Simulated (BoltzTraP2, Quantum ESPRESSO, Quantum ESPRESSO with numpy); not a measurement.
# NaCl: polar coupling, polarons and model mobilities, part 2 of 2

Wanted: Fröhlich constants, polaron energies and a first estimate of mobilities in NaCl.

Quantum ESPRESSO 7.5; DFT PBE, scalar-relativistic, plane waves, PseudoDojo norm-conserving pseudopotentials.

So far, mean eps_0 (ions relaxed, fixed cell): step 6 (modes, infrared intensities and the static constant) 5.90.

The database entry behind the starting cell differs from later determinations by our own check (an axis about 0.4 % short against later determinations), so it need not match the best structure at ambient conditions.

### 8. Polaron and mobility models (continued)

Parabolic valleys; elastic rates added, polar scattering with in-scattering (Rode's ladder). Electrons at 300 K, model:

| n = N_ionised (cm^-3) | mobility (cm²/Vs) | \|S\| (uV/K) | conductivity (S/cm) | power factor (uW/cm K²) |
| --- | --- | --- | --- | --- |
| 1.00e15 | 36.7 | 943 | 0.00588 | 0.00523 |
| 1.00e16 | 36.3 | 745 | 0.0582 | 0.0323 |
| 1.00e17 | 34.4 | 551 | 0.551 | 0.167 |
| 1.00e18 | 29.8 | 365 | 4.78 | 0.637 |
| 1.00e19 | 26.5 | 190 | 42.5 | 1.53 |
| 1.00e20 | 28.7 | 62 | 460 | 1.79 |

Isotropic Froehlich model, one effective LO mode; binding, v, w, mass and radius near 0 K, while the mobility takes v and w at 300 K. Polarons, by row:

| carrier | Froehlich alpha | alpha hw (meV) | Feynman binding energy (meV) | v | w | model mass v²/w² (band masses) | radius (Å) | Hellwarth mobility at 300 K (cm²/Vs) |
| --- | --- | --- | --- | --- | --- | --- | --- | --- |
| electron | 2.96 | 94.5 | 99.1 | 3.37 | 2.51 | 1.81 | 24.5 | 17 |
| hole | 8.91 | 284 | 364 | 9.75 | 1.27 | 58.5 | 3.22 | 0.132 |

300 K, model. Mobility, electron, mobility against carriers:

| carriers (cm^-3) | mobility, electron, mobility (cm²/Vs) |
| --- | --- |
| 1.0e15 | 36.7 |
| 1.0e16 | 36.3 |
| 1.0e17 | 34.4 |
| 1.0e18 | 29.8 |
| 1.0e19 | 26.5 |
| 1.0e20 | 28.7 |

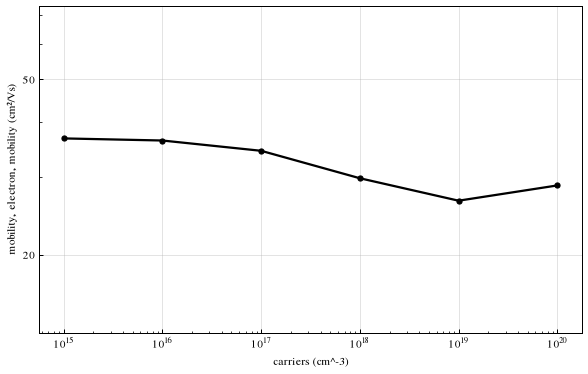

Mobility, electron, mobility against carriers.

Models at n = N_ionised = 1e16 cm^-3; no intervalley or optical deformation scattering. Electron mobility against temperature; values in cm²/Vs:

| temperature (K) | Hellwarth polaron | acoustic | polar optical | impurity | total |
| --- | --- | --- | --- | --- | --- |
| 100 | 104 | 39000 | 671 | 3770 | 480 |
| 150 | 40.1 | 21200 | 164 | 5920 | 148 |
| 200 | 25.7 | 13800 | 77.6 | 8270 | 74 |
| 300 | 17 | 7510 | 37 | 13400 | 36.3 |
| 400 | 13.9 | 4880 | 26.2 | 19100 | 25.9 |
| 500 | 12.3 | 3490 | 21.5 | 25200 | 21.3 |
| 700 | 10.5 | 2110 | 17.1 | 38500 | 16.9 |

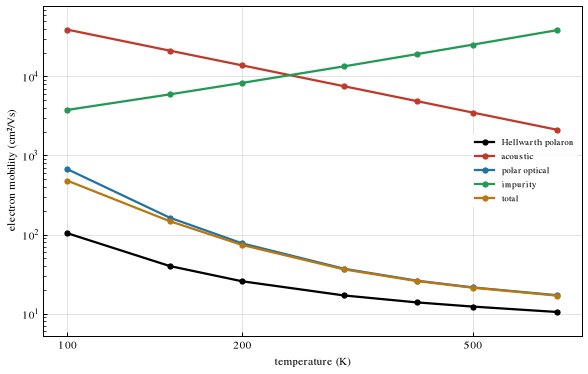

Electron mobility, plotted against temperature.

Models at n = N_ionised = 1e16 cm^-3; no intervalley or optical deformation scattering. Hole mobility, Hellwarth polaron against temperature:

| temperature (K) | hole mobility, Hellwarth polaron (cm²/Vs) |
| --- | --- |
| 100 | 2.33 |
| 150 | 0.551 |
| 200 | 0.252 |
| 300 | 0.132 |
| 400 | 0.116 |
| 500 | 0.117 |
| 700 | 0.129 |

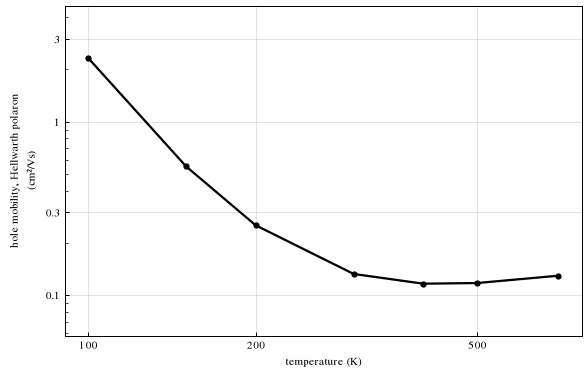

Hole mobility, Hellwarth polaron against temperature.

Formulas: α = (e²/4πε₀ħ)(1/ε∞ − 1/ε₀)√(m/2ħω) with the density-of-states mass of one valley; Feynman's variational v and w at temperature (Ōsaka), with Hellwarth's mobility on the conductivity mass; acoustic rate ∝ D² kT g(E)/C; Brooks–Herring impurities; elastic rates added at each energy, and the polar term solved with its in-scattering on Rode's ladder of energies E ± ħω; hydrogenic level 13.6 eV · m/ε₀² on the conductivity mass. The relaxation-time rows were computed again from the same inputs, since a first pass had left out the in-scattering and read low.

The models took:

| Quantity | Value |
| --- | --- |
| masses from | DFT PBE, scalar-relativistic, plane waves, PseudoDojo norm-conserving pseudopotentials  |
| coupling from | DFT PBE, scalar-relativistic, plane waves, PseudoDojo norm-conserving pseudopotentials  |
| ε∞ | 2.52  |
| ε static | 5.902  |
| LO energy | 31.92 meV, effective (Hellwarth-Biaggio B) |
| longitudinal modulus | 50.6 GPa |
| potential reference | deepest semicore band  |
| electron DOS mass | 0.398 m_e, one valley and band |
| electron conductivity mass | 0.398 m_e |
| electron valleys or bands | 1  |
| electron deformation potential | 2.03 eV (0.5 at least) |
| hole DOS mass | 3.6 m_e, one valley and band |
| hole conductivity mass | 3.11 m_e |
| hole valleys or bands | 3  |

### 9. Results

```
electron polaron                           : α = 2.96, binding 99.1 meV, Hellwarth mobility (polar modes) 17 cm²/Vs at 300 K
hole polaron                               : α = 8.91, binding 364 meV, Hellwarth mobility (polar modes) 0.132 cm²/Vs at 300 K
electron mobility, model, 300 K, 1e17 cm⁻³ : 34.4 cm²/Vs
electron hydrogenic level                  : 155 meV, effective-mass donor or acceptor, conductivity mass and static constant
electron bohr radius                       : 7.85 Å
```

**Reading.** The relaxation-time mobilities include in-scattering, computed again from the inputs after a first pass without it. The electron couples with intermediate strength. The hole couples strongly (α over 6): the continuum model fails near the lattice spacing, and a small polaron is likely. No relaxation-time mobility is given for the hole: its polar coupling is too strong for a scattering picture. The continuum model cannot tell whether a carrier traps itself on a few atoms, as holes do in many halides and oxides. The polaron radius of the hole lies under the size of the cell, where the continuum picture fails. Two models stand side by side: the polaron model dresses the carrier and counts polar modes alone, while the relaxation-time model keeps the bare mass and adds acoustic and impurity scattering, so their mobilities need not agree. Hellwarth's formula also reads low where kT is well under the phonon energy, by about 3kT/2ħω. For electrons at 300 K and 1e16 cm⁻³ the polar optical scattering limits the model's mobility. These are closed-form models on parabolic, isotropic bands, good for trends. They leave out intervalley, optical deformation and piezoelectric scattering, so where polar coupling is weak the mobilities can be several times too high, for holes up to ten times. Semilocal functionals usually give gaps that are too small, and light masses that are too light along with them. Without spin–orbit coupling the valence top is threefold; the coupling would split off one band and change the heavy-hole masses.

Wall times in the study that this comes from, which may hold more runs than are used here (PBE, NaCl, 2 atoms, cutoff 88 Ry), on shared hosts:

| program | run | k-mesh | hardware | runs | wall time |
| --- | --- | --- | --- | --- | --- |
| Quantum ESPRESSO's pw.x | SCF | 8×8×8 | 8 MPI ranks of Arm Neoverse V2 | 1 | 4.2 s |
| Quantum ESPRESSO's pw.x | bands at fixed density | – | 8 MPI ranks of Arm Neoverse V2 | 1 | 8.1 s |
| Quantum ESPRESSO's ph.x | phonons by linear response | 8×8×8 | 8 MPI ranks of Arm Neoverse V2 | 1 | 54 s |
| Quantum ESPRESSO's dynmat.x | zone-centre modes, IR and Raman | 8×8×8 | 1 thread of Arm Neoverse V2 | 2 | 0.47 s each |

Each time is that of one step. Some steps read the files of earlier runs, which need not all be listed here.

[Launcher and loader lines and one remark on files are left out of these logs.]

[Logs are printed without paths, hosts, clocks, repeated set-up lines and the standing remarks that a program may print on its own settings, such as how far it seeks lower states.]

[Hosts, paths, dates, database ids (printed as entryN), source tags and the programs' standing remarks are cut or masked in the printed files.]
